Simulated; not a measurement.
# AlH (singlet): correlated methods under varied settings at distance Al1–H2 = 1.819 Å

Aim: run AlH (singlet) at one geometry under a spread of methods and options, and see what each costs and gives.

The runs use an electronic-structure code, Gaussian basis; the settings change from run to run.

17 further runs of the same task are left out: 10 that didn't finish, 7 set aside as unsound or not needed.

## Step 1: The geometry

The geometry derives from a PBE0/def2-TZVP stationary point (not a proven minimum). One bond is set to the value named and the two fragments are kept rigid.

2 atoms, charge 0, spin multiplicity 1.

Atoms are counted from 1 here; the program's logs count them from 0.

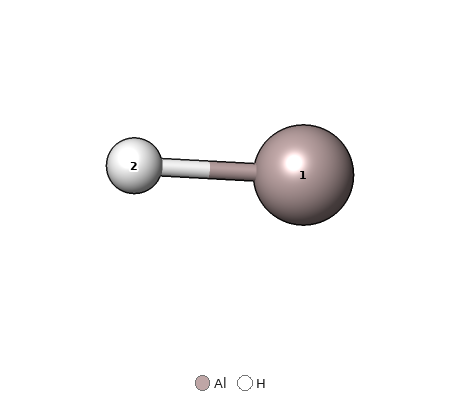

The structure; aluminium light grey, hydrogen white; atoms are numbered from 1 in the order of the file.

Coordinates:

```
Al    0.0000    0.0000    0.0000
H     0.0000    0.0000    1.8190
```

## Step 2: CCSDT(Q)/B on UHF/cc-pVDZ

The input, in.yaml:

```yaml
crystal:
  periodic: [false, false, false]
  atoms:
    - {symbol: Al, position_ang: [0.000000, 0.000000, 0.000000]}
    - {symbol: H, position_ang: [0.000000, 0.000000, 1.819000]}
basis:
  gaussian: {orbitals: cc-pVDZ}
magnetization: {spin_polarized: true, initial_magnetization: 0}
correlation: {method: ccsdt_q_b, electrons: outside_noble_gas}
```

Command:

```bash
$ dft run in.yaml --threads 1 --pin off --events-out ev --progress --plain --max-ram 2393MiB
```

The log of the run:

```text
Functional definition: HF
  name "HF"
  cite "Fock, Z. Phys. 61, 126 (1930) doi:10.1007/BF01340294"
  parent pbe
  exchange = exact_x
  correlation = 0
400 factors; integrals over basis functions are off by at most 1.4e-7 eV
mean field evaluation 1: about -6597.0497 eV, gradient 4.7e0 eV
mean field evaluation 2: about -6597.0503 eV, gradient 4.7e0 eV
mean field evaluation 4: about -6597.3983 eV, gradient 2.9e-1 eV
mean field evaluation 8: about -6597.3999 eV, gradient 1.2e-4 eV
mean field evaluation 16: about -6597.4016 eV, gradient 7.6e-2 eV
mean field evaluation 32: about -6597.3999 eV, gradient 5.1e-3 eV
mean field evaluation 64: about -6595.4912 eV, gradient 9.6e-2 eV
mean field evaluation 96: about -6595.4908 eV, gradient 4.9e-4 eV
mean field -6597.40200540 eV, -242.4500518189 hartree, gradient 2.9e-6 eV, S^2 0.067700; 6 other end points of the search recorded, 0 dependent functions left out
determinant -6597.40200540 eV, -242.4500518189 hartree, with singles and doubles -6599.40730393 eV, -242.5237451806 hartree
determinant -6595.49075019 eV, -242.3798144855 hartree, with singles and doubles -6597.10774405 eV, -242.4392379135 hartree
determinant -6597.39985872 eV, -242.4499729299 hartree, with singles and doubles -6599.41027221 eV, -242.5238542629 hartree
determinant -6597.40200540 eV, -242.4500518189 hartree, with singles and doubles -6599.40968331 eV, -242.5238326212 hartree
determinant -6597.39985872 eV, -242.4499729299 hartree, with singles and doubles -6599.41017800 eV, -242.5238508007 hartree
5 core orbitals not correlated: weight in the atoms' cores, before any rotation towards them, 1.000 or more for the frozen orbitals, at most 0.000 for the correlated occupied ones
reference -6597.39985872 eV, -242.4499729299 hartree; 2, 2 occupied and 16, 16 virtual orbitals, 400 factors
second order -1.40786950 eV of doubles, -0.00000000 eV of singles
cycle   1  -1.78959650 eV  change   -3.8e-1 eV  update   6.9e-2
cycle   2  -2.03646602 eV  change   -2.5e-1 eV  update   3.3e-2
cycle   3  -2.04884609 eV  change   -1.2e-2 eV  update   7.6e-3
cycle   4  -2.05151919 eV  change   -2.7e-3 eV  update   2.0e-3
cycle   5  -2.05070391 eV  change    8.2e-4 eV  update   5.9e-4
cycle   6  -2.05049268 eV  change    2.1e-4 eV  update   1.4e-4
cycle   7  -2.05061859 eV  change   -1.3e-4 eV  update   4.6e-5
cycle   8  -2.05059955 eV  change    1.9e-5 eV  update   1.6e-5
cycle   9  -2.05058833 eV  change    1.1e-5 eV  update   6.1e-6
cycle  10  -2.05059149 eV  change   -3.2e-6 eV  update   2.3e-6
cycle  11  -2.05059167 eV  change   -1.8e-7 eV  update   7.3e-7
cycle  12  -2.05059118 eV  change    4.9e-7 eV  update   2.1e-7
cycle  13  -2.05059103 eV  change    1.6e-7 eV  update   5.7e-8
perturbative correction -0.00085476 eV, -0.0000314117 hartree
Total energy: -6599.45130451 eV, -242.5253621719 hartree
```

Wall time 1.1 s (1 thread of Arm Neoverse V2, shared host).

From the report: ⟨S²⟩ of the determinant 0.000 (pure singlet: 0.00); correlation -2.0514 eV; T1 0.014; largest double amplitude 0.09.

## Step 3: MRCISD+Q(2,8)/aug-cc-pVDZ

The input, in.yaml:

```yaml
crystal:
  periodic: [false, false, false]
  atoms:
    - {symbol: Al, position_ang: [0.000000, 0.000000, 0.000000]}
    - {symbol: H, position_ang: [0.000000, 0.000000, 1.819000]}
basis:
  gaussian: {orbitals: aug-cc-pVDZ}
correlation: {method: fic_mrcisd_q, electrons: outside_noble_gas, active_space: {window: {electrons: 2, orbitals: 8}}}
accuracy: high
```

Same command.

The log of the run:

```text
Functional definition: HF
  name "HF"
  cite "Fock, Z. Phys. 61, 126 (1930) doi:10.1007/BF01340294"
  parent pbe
  exchange = exact_x
  correlation = 0
624 factors; integrals over basis functions are off by at most 3.9e-9 eV
mean field evaluation 1: about -6596.9906 eV, gradient 7.2e0 eV
mean field evaluation 2: about -6596.9913 eV, gradient 7.2e0 eV
mean field evaluation 4: about -6597.4094 eV, gradient 5.4e-1 eV
mean field evaluation 8: about -6597.4129 eV, gradient 1.0e-4 eV
mean field evaluation 16: about -6590.6914 eV, gradient 7.5e-2 eV
mean field evaluation 32: about -6590.6867 eV, gradient 7.5e-2 eV
mean field -6597.41294042 eV, -242.4504536734 hartree, gradient 2.3e-8 eV, S^2 0.000000; 3 other end points of the search recorded, 0 dependent functions left out; unrestricted orbitals would lower it
reference -6597.41294042 eV, -242.4504536734 hartree; 7, 7 occupied and 29, 29 virtual orbitals, 624 factors
state -6598.41560744 eV, -242.4873010069 hartree
contracted CI cycle   1: correlation 0.00000000 eV, 0.0000000000 hartree, residual 7.05e0 eV
contracted CI cycle   2: correlation -1.05922137 eV, -0.0389256675 hartree, residual 1.42e0 eV
contracted CI cycle   3: correlation -1.11191104 eV, -0.0408619771 hartree, residual 4.33e-1 eV
contracted CI cycle   4: correlation -1.11788727 eV, -0.0410815995 hartree, residual 1.67e-1 eV
contracted CI cycle   5: correlation -1.11877590 eV, -0.0411142560 hartree, residual 4.93e-2 eV
contracted CI cycle   6: correlation -1.11886174 eV, -0.0411174107 hartree, residual 1.71e-2 eV
contracted CI cycle   7: correlation -1.11887014 eV, -0.0411177193 hartree, residual 4.42e-3 eV
contracted CI cycle   8: correlation -1.11887071 eV, -0.0411177403 hartree, residual 1.28e-3 eV
contracted CI cycle   9: correlation -1.11887076 eV, -0.0411177422 hartree, residual 3.92e-4 eV
contracted CI cycle  10: correlation -1.11887077 eV, -0.0411177424 hartree, residual 1.52e-4 eV
contracted CI cycle  11: correlation -1.11887077 eV, -0.0411177424 hartree, residual 5.31e-5 eV
contracted CI cycle  12: correlation -1.11887077 eV, -0.0411177424 hartree, residual 1.56e-5 eV
contracted CI cycle  13: correlation -1.11887077 eV, -0.0411177424 hartree, residual 4.58e-6 eV
state -6598.41560744 eV, -242.4873010069 hartree; corrected -6599.57428083 eV, -242.5298814685 hartree
Total energy: -6599.57428083 eV, -242.5298814685 hartree
```

It took 9 s on 1 thread of Arm Neoverse V2, shared host.

From the report: 34 determinants; active occupations 1.87, 0.06, 0.06, 0.01, 0.00, 0.00, 0.00, 0.00.

## Step 4: CCSD(T) on RHF/STO-3G

The input, in.yaml:

```yaml
crystal:
  periodic: [false, false, false]
  atoms:
    - {symbol: Al, position_ang: [0.000000, 0.000000, 0.000000]}
    - {symbol: H, position_ang: [0.000000, 0.000000, 1.819000]}
basis:
  gaussian: {orbitals: STO-3G}
magnetization: {spin_polarized: false}
correlation: {method: ccsd_t, electrons: valence}
```

Same command.

The log of the run:

```text
Functional definition: HF
  name "HF"
  cite "Fock, Z. Phys. 61, 126 (1930) doi:10.1007/BF01340294"
  parent pbe
  exchange = exact_x
  correlation = 0
102 factors; integrals over basis functions are off by at most 9.9e-6 eV
mean field evaluation 1: about -6515.5729 eV, gradient 1.2e1 eV
mean field evaluation 2: about -6515.5791 eV, gradient 1.2e1 eV
mean field evaluation 4: about -6516.5533 eV, gradient 2.5e-1 eV
mean field evaluation 8: about -6516.5517 eV, gradient 3.9e-5 eV
mean field evaluation 16: about -6516.5517 eV, gradient 9.5e-4 eV
mean field -6516.55172704 eV, -239.4788588911 hartree, gradient 4.4e-7 eV, S^2 0.000000; 1 other end points of the search recorded, 0 dependent functions left out
5 core orbitals not correlated: weight in the atoms' cores, before any rotation towards them, 1.000 or more for the frozen orbitals, at most 0.000 for the correlated occupied ones
reference -6516.55172704 eV, -239.4788588911 hartree; 2, 2 occupied and 3, 3 virtual orbitals, 102 factors
second order -0.78465669 eV of doubles, -0.00000000 eV of singles
cycle   1  -1.07897492 eV  change   -2.9e-1 eV  update   6.1e-2
cycle   2  -1.29812777 eV  change   -2.2e-1 eV  update   2.8e-2
cycle   3  -1.29743753 eV  change    6.9e-4 eV  update   1.9e-3
cycle   4  -1.29865025 eV  change   -1.2e-3 eV  update   4.5e-4
cycle   5  -1.29825952 eV  change    3.9e-4 eV  update   8.3e-5
cycle   6  -1.29834045 eV  change   -8.1e-5 eV  update   1.8e-5
cycle   7  -1.29834150 eV  change   -1.0e-6 eV  update   3.1e-6
perturbative correction -0.00037398 eV, -0.0000137434 hartree
Total energy: -6517.85044251 eV, -239.5265858046 hartree
```

Wall time 0.09 s (1 thread of Arm Neoverse V2, shared host).

From the report: correlation -1.2987 eV; T1 0.014; largest double amplitude 0.12.

## Step 5: CCSDT(Q) on RHF/aug-cc-pVDZ

Changes to in.yaml since step 4:

```diff
@@ -6,4 +6,5 @@
 basis:
-  gaussian: {orbitals: STO-3G}
+  gaussian: {orbitals: aug-cc-pVDZ}
 magnetization: {spin_polarized: false}
-correlation: {method: ccsd_t, electrons: valence}
+correlation: {method: ccsdt_q, electrons: outside_noble_gas}
+scf: {lower_state_search: off}
```

Launched as before.

The log of the run:

```text
Functional definition: HF
  name "HF"
  cite "Fock, Z. Phys. 61, 126 (1930) doi:10.1007/BF01340294"
  parent pbe
  exchange = exact_x
  correlation = 0
these checks for a lower state are left out or cut short: stability, starts, cluster_reference, orbital_swaps, neighbouring_geometries, increment
593 factors; integrals over basis functions are off by at most 2.5e-7 eV
mean field evaluation 1: about -6596.9914 eV, gradient 7.2e0 eV
mean field evaluation 2: about -6596.9914 eV, gradient 7.2e0 eV
mean field evaluation 4: about -6597.4091 eV, gradient 5.4e-1 eV
mean field evaluation 8: about -6597.4129 eV, gradient 8.9e-5 eV
mean field -6597.41294042 eV, -242.4504536732 hartree, gradient 7.5e-7 eV, S^2 0.000000; 0 other end points of the search recorded, 0 dependent functions left out
5 core orbitals not correlated: weight in the atoms' cores, before any rotation towards them, 1.000 or more for the frozen orbitals, at most 0.000 for the correlated occupied ones
reference -6597.41294042 eV, -242.4504536732 hartree; 2, 2 occupied and 29, 29 virtual orbitals, 593 factors
second order -1.48072056 eV of doubles, -0.00000000 eV of singles
cycle   1  -1.87521913 eV  change   -3.9e-1 eV  update   7.0e-2
cycle   2  -2.13005785 eV  change   -2.5e-1 eV  update   3.4e-2
cycle   3  -2.14197426 eV  change   -1.2e-2 eV  update   7.8e-3
cycle   4  -2.14461320 eV  change   -2.6e-3 eV  update   2.4e-3
cycle   5  -2.14408693 eV  change    5.3e-4 eV  update   7.9e-4
cycle   6  -2.14367317 eV  change    4.1e-4 eV  update   2.4e-4
cycle   7  -2.14371356 eV  change   -4.0e-5 eV  update   9.0e-5
cycle   8  -2.14377322 eV  change   -6.0e-5 eV  update   3.4e-5
cycle   9  -2.14375755 eV  change    1.6e-5 eV  update   1.4e-5
cycle  10  -2.14375092 eV  change    6.6e-6 eV  update   6.0e-6
cycle  11  -2.14374982 eV  change    1.1e-6 eV  update   2.3e-6
cycle  12  -2.14375092 eV  change   -1.1e-6 eV  update   8.2e-7
cycle  13  -2.14375105 eV  change   -1.3e-7 eV  update   2.5e-7
perturbative correction -0.00109040 eV, -0.0000400716 hartree
Total energy: -6599.55778187 eV, -242.5292751426 hartree
Checks for a lower state left out: stability, starts, cluster_reference, orbital_swaps, neighbouring_geometries, increment
```

Wall time 0.6 s (1 thread of Arm Neoverse V2, shared host).

From the report: correlation -2.1448 eV; T1 0.014; largest double amplitude 0.05.

## Step 6: BCCD(T) on RHF/cc-pVQZ

The input, in.yaml:

```yaml
crystal:
  periodic: [false, false, false]
  atoms:
    - {symbol: Al, position_ang: [0.000000, 0.000000, 0.000000]}
    - {symbol: H, position_ang: [0.000000, 0.000000, 1.819000]}
basis:
  gaussian: {orbitals: cc-pVQZ}
magnetization: {spin_polarized: false}
correlation: {method: bccd_t, electrons: outside_noble_gas}
scf: {omitted_lower_state_checks: [cluster_reference]}
output: {forces: true}
```

Same command.

The log of the run:

```text
Functional definition: HF
  name "HF"
  cite "Fock, Z. Phys. 61, 126 (1930) doi:10.1007/BF01340294"
  parent pbe
  exchange = exact_x
  correlation = 0
these checks for a lower state are left out or cut short: cluster_reference
520 factors; integrals over basis functions are off by at most 1.3e-3 eV
mean field evaluation 1: about -6597.2452 eV, gradient 7.2e0 eV
mean field evaluation 2: about -6597.2454 eV, gradient 7.2e0 eV
mean field evaluation 4: about -6597.6448 eV, gradient 5.7e-1 eV
mean field evaluation 8: about -6597.6482 eV, gradient 4.6e-4 eV
mean field -6597.64822080 eV, -242.4591000678 hartree, gradient 4.6e-6 eV, S^2 0.000000; 0 other end points of the search recorded, 0 dependent functions left out; unrestricted orbitals would lower it
5 core orbitals not correlated: weight in the atoms' cores, before any rotation towards them, 1.000 or more for the frozen orbitals, at most 0.000 for the correlated occupied ones
reference -6597.64822080 eV, -242.4591000678 hartree; 2, 2 occupied and 82, 82 virtual orbitals, 520 factors
second order -1.79093971 eV of doubles, -0.00000000 eV of singles
cycle   1  -2.10520034 eV  change   -3.1e-1 eV  update   6.4e-2
cycle   2  -2.30526638 eV  change   -2.0e-1 eV  update   3.0e-2
cycle   3  -2.31216255 eV  change   -6.9e-3 eV  update   7.4e-3
cycle   4  -2.31306025 eV  change   -9.0e-4 eV  update   2.5e-3
cycle   5  -2.31299291 eV  change    6.7e-5 eV  update   5.8e-4
cycle   6  -2.31281959 eV  change    1.7e-4 eV  update   2.0e-4
cycle   7  -2.31284285 eV  change   -2.3e-5 eV  update   7.6e-5
cycle   8  -2.31287115 eV  change   -2.8e-5 eV  update   2.5e-5
cycle   9  -2.31286585 eV  change    5.3e-6 eV  update   7.0e-6
cycle  10  -2.31286531 eV  change    5.4e-7 eV  update   2.1e-6
perturbative correction -0.04743015 eV, -0.0017430258 hartree
the calculation of the forces begins
Total energy: -6600.00851625 eV, -242.5458393258 hartree
Atom 0 at     0.000000     0.000000     0.000000 Å, force    -0.000000     0.000000     1.221719 eV/Å
Atom 1 at     0.000000     0.000000     1.819000 Å, force     0.000000    -0.000000    -1.221719 eV/Å
Dipole moment:     0.000000     0.000000    -0.151468 e Å
Checks for a lower state left out: cluster_reference
```

It took 5.5 s on 1 thread of Arm Neoverse V2, shared host; peak memory 0.39 GiB.

From the report: correlation -2.3603 eV; largest double amplitude 0.07.

## Step 7: All runs side by side

Where basis and cores are those of an earlier FCI/cc-pVQZ run (-6600.0214 eV), and the state is the same kind, the miss against it is given.

| level | correlated | functions | energy (eV) | from FCI (meV) | time |
| --- | --- | --- | --- | --- | --- |
| CCSDT(Q)/B on UHF/cc-pVDZ | outside noble gas | 23 | -6599.4513 |  | 1.1 s |
| MRCISD+Q(2,8)/aug-cc-pVDZ | outside noble gas | 36 | -6599.5743 |  | 9 s |
| CCSD(T) on RHF/STO-3G | valence | 10 | -6517.8504 |  | 0.09 s |
| CCSDT(Q) on RHF/aug-cc-pVDZ | outside noble gas | 36 | -6599.5578 |  | 0.6 s |
| BCCD(T) on RHF/cc-pVQZ | outside noble gas | 89 | -6600.0085 | 12.8 | 5.5 s |

## Step 8: Summary of results

| quantity | value |
| --- | --- |
| runs | 5 |
| quickest | CCSD(T) on RHF/STO-3G, 0.09 s |
| slowest | MRCISD+Q(2,8)/aug-cc-pVDZ, 9 s |

Total energies in different bases, with other cores or another treatment of relativity can't be set against each other. MRCISD+Q(2,8)/aug-cc-pVDZ took 100 times as long as CCSD(T) on RHF/STO-3G; the jobs differ in more than the method.
